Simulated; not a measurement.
# C3H6FNSi: a spread of methods and bases, part 2 of 2

Gaussian basis; the settings change from run to run.

## 9. BLYP/cc-pVDZ

This run has multiplicity 3, density fitting with def2-universal-jkfit.

in.yaml reads:

```yaml
crystal:
  periodic: [false, false, false]
  atoms:
    - {symbol: C, position_ang: [0.977250, -1.103434, -0.555722]}
    - {symbol: C, position_ang: [0.448774, 0.054292, 0.269664]}
    - {symbol: C, position_ang: [-0.764704, -0.212016, 1.151329]}
    - {symbol: N, position_ang: [-1.706601, 0.650831, 1.010328]}
    - {symbol: Si, position_ang: [-0.791141, 1.333236, -0.335224]}
    - {symbol: F, position_ang: [-0.419505, 2.878406, -0.233925]}
    - {symbol: H, position_ang: [0.201519, -1.528646, -1.197510]}
    - {symbol: H, position_ang: [1.356375, -1.908531, 0.080578]}
    - {symbol: H, position_ang: [1.797685, -0.780187, -1.199300]}
    - {symbol: H, position_ang: [1.243390, 0.505128, 0.873843]}
    - {symbol: H, position_ang: [-0.844665, -1.072121, 1.829736]}
    - {symbol: H, position_ang: [-1.421478, 1.127841, -1.659698]}
basis:
  gaussian: {orbitals: cc-pVDZ, fitting: {mean_field: def2-universal-jkfit}}
magnetization: {spin_polarized: true, initial_magnetization: 2}
hamiltonian: {xc: {name: BLYP}}
output: {forces: true}
```

Command:

```
> dft run in.yaml --threads 4 --pin off --events-out ev --progress --plain --max-ram 10444MiB
```

Log, shortened:

```text
Functional definition: BLYP
  name "BLYP"
  cite "Becke, Phys. Rev. A 38, 3098 (1988) doi:10.1103/PhysRevA.38.3098"
  cite "Lee, Yang & Parr, Phys. Rev. B 37, 785 (1988) doi:10.1103/PhysRevB.37.785"
[...]
615 factors; integrals over basis functions are off by at most 3.1e-1 eV
[...]
mean field -15287.44646549 eV, -561.8032954033 hartree, gradient 4.0e-5 eV, S^2 2.004640; 1 other end points of the search recorded, 0 dependent functions left out
[...]
reference -15287.44678405 eV, -561.8033071103 hartree; 28, 26 occupied and 90, 92 virtual orbitals, 615 factors
Total energy: -15287.44678405 eV, -561.8033071103 hartree
Atom 0 at     0.977250    -1.103434    -0.555722 Å, force    -0.414268    -0.078333    -0.081738 eV/Å
Atom 1 at     0.448774     0.054292     0.269664 Å, force     0.008416     0.864219    -0.118644 eV/Å
Atom 2 at    -0.764704    -0.212016     1.151329 Å, force     2.304594    -5.719709     3.017127 eV/Å
Atom 3 at    -1.706601     0.650831     1.010328 Å, force    -2.672932     3.769154    -1.002654 eV/Å
Atom 4 at    -0.791141     1.333236    -0.335224 Å, force    -0.527993    -0.847142    -1.756710 eV/Å
Atom 5 at    -0.419505     2.878406    -0.233925 Å, force     0.460351     2.285513     0.241022 eV/Å
Atom 6 at     0.201519    -1.528646    -1.197510 Å, force    -0.376594    -0.266915    -0.335627 eV/Å
Atom 7 at     1.356375    -1.908531     0.080578 Å, force     0.133670    -0.374314     0.371109 eV/Å
Atom 8 at     1.797685    -0.780187    -1.199300 Å, force     0.519482     0.301174    -0.368058 eV/Å
Atom 9 at     1.243390     0.505128     0.873843 Å, force     0.570908     0.394755     0.302306 eV/Å
Atom 10 at    -0.844665    -1.072121     1.829736 Å, force     0.160261    -0.358030     0.121681 eV/Å
Atom 11 at    -1.421478     1.127841    -1.659698 Å, force    -0.165894     0.029627    -0.389815 eV/Å
Dipole moment:     0.212920    -0.278522    -0.147450 e Å
```

Run time: 2.2 s. Hardware: 4 threads of Arm Neoverse V1, shared host.

Largest force 6.865 eV/Å, dipole 1.83 D, ⟨S²⟩ 2.005.

## 10. CAM-B3LYP/aug-cc-pVTZ

Options: charge -1, multiplicity 2.

Edit in.yaml of step 9 so:

```diff
@@ -16,5 +16,6 @@
 basis:
-  gaussian: {orbitals: cc-pVDZ, fitting: {mean_field: def2-universal-jkfit}}
-magnetization: {spin_polarized: true, initial_magnetization: 2}
-hamiltonian: {xc: {name: BLYP}}
+  gaussian: {orbitals: aug-cc-pVTZ}
+total_charge: -1
+magnetization: {spin_polarized: true, initial_magnetization: 1}
+hamiltonian: {xc: {name: CAM-B3LYP}}
 output: {forces: true}
```

Launched as before.

Log, shortened:

```text
Functional definition: CAM-B3LYP
  name "CAM-B3LYP"
  cite "Yanai, Tew & Handy, Chem. Phys. Lett. 393, 51 (2004) doi:10.1016/j.cplett.2004.06.011"
  cite "Iikura, Tsuneda, Yanai & Hirao, J. Chem. Phys. 115, 3540 (2001) doi:10.1063/1.1383587"
  cite "Becke, Phys. Rev. A 38, 3098 (1988) doi:10.1103/PhysRevA.38.3098"
  cite "Lee, Yang & Parr, Phys. Rev. B 37, 785 (1988) doi:10.1103/PhysRevB.37.785"
  cite "Vosko, Wilk & Nusair, Can. J. Phys. 58, 1200 (1980) doi:10.1139/p80-159"
[...]
  # Exact exchange under (alpha + beta erf(omega r))/r, Becke's under what is left of 1/r.
[...]
1732 factors; their error is unknown
675 factors; integrals over basis functions are off by at most 2.3e-5 eV
[...]
mean field -15294.22970218 eV, -562.0525747539 hartree, gradient 1.9e-6 eV, S^2 0.750196; 6 other end points of the search recorded, 0 dependent functions left out
[...]
Atom 2 at    -0.764704    -0.212016     1.151329 Å, force     0.217020    -0.526927     0.156205 eV/Å
Atom 3 at    -1.706601     0.650831     1.010328 Å, force    -0.173092     0.358018    -0.097112 eV/Å
Atom 4 at    -0.791141     1.333236    -0.335224 Å, force     0.020598    -0.684153    -0.134829 eV/Å
Atom 5 at    -0.419505     2.878406    -0.233925 Å, force     0.033582     0.579441     0.028586 eV/Å
Atom 6 at     0.201519    -1.528646    -1.197510 Å, force     0.052710     0.002149     0.029526 eV/Å
Atom 7 at     1.356375    -1.908531     0.080578 Å, force    -0.016261     0.063941    -0.061062 eV/Å
Atom 8 at     1.797685    -0.780187    -1.199300 Å, force     0.039125    -0.002006    -0.005137 eV/Å
Atom 9 at     1.243390     0.505128     0.873843 Å, force     0.060419    -0.032460    -0.031454 eV/Å
Atom 10 at    -0.844665    -1.072121     1.829736 Å, force     0.048621     0.146620    -0.065539 eV/Å
Atom 11 at    -1.421478     1.127841    -1.659698 Å, force    -0.014927     0.085469     0.045119 eV/Å
Dipole moment:    -1.397838     1.142478     0.452496 e Å
```

Wall time 91 s (4 threads of Arm Neoverse V1, shared host); peak memory 3 GiB.

Largest force 0.698 eV/Å, ⟨S²⟩ 0.750.

## 11. The runs in one table

```
                level  charge  multiplicity  geometry  functions  energy (eV)   time
  r2SCAN0/aug-cc-pVDZ       0             1    scaled        196   -15277.032  3.5 s
    BHLYP/aug-cc-pVTZ       0             1    shaken        418   -15292.996   15 s
     B97M-V/def2-TZVP       0             1   relaxed        228   -15313.534   18 s
        B2PLYP/6-31G*       0             1    shaken        106   -15280.039  4.5 s
   PBE-QIDH/def2-SVPD       0             1    shaken        175   -15265.922    5 s
    B2GP-PLYP/cc-pVDZ       1             2    shaken        118   -15270.585  5.5 s
      PBE0/cc-pVTZ-DK       0             1    shaken        268   -15306.460  5.5 s
         BLYP/cc-pVDZ       0             3   relaxed        118   -15287.447  2.2 s
CAM-B3LYP/aug-cc-pVTZ      -1             2   relaxed        418   -15294.230   91 s
```

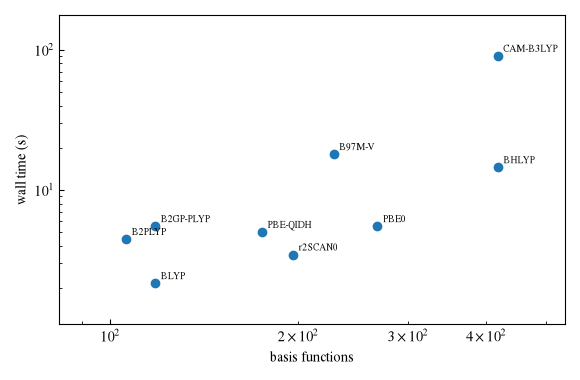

Wall time against the number of basis functions (shared host).

## 12. Outcome

The summary covers parts 1 to 2.

```
quantity                        value
    runs                            9
quickest          BLYP/cc-pVDZ, 2.2 s
 slowest  CAM-B3LYP/aug-cc-pVTZ, 91 s
```

In words: The runs differ in state or geometry as well as level, so their energies can't be set against each other. CAM-B3LYP/aug-cc-pVTZ took 42 times as long as BLYP/cc-pVDZ. The jobs differ in tasks and options as well as level. At the PBE0-D4/def2-TZVP geometry and in the same state, the sound runs without point charges leave forces up to 0.27 eV/Å (B97M-V/def2-TZVP), against 12.6 eV/Å where the atoms were moved.
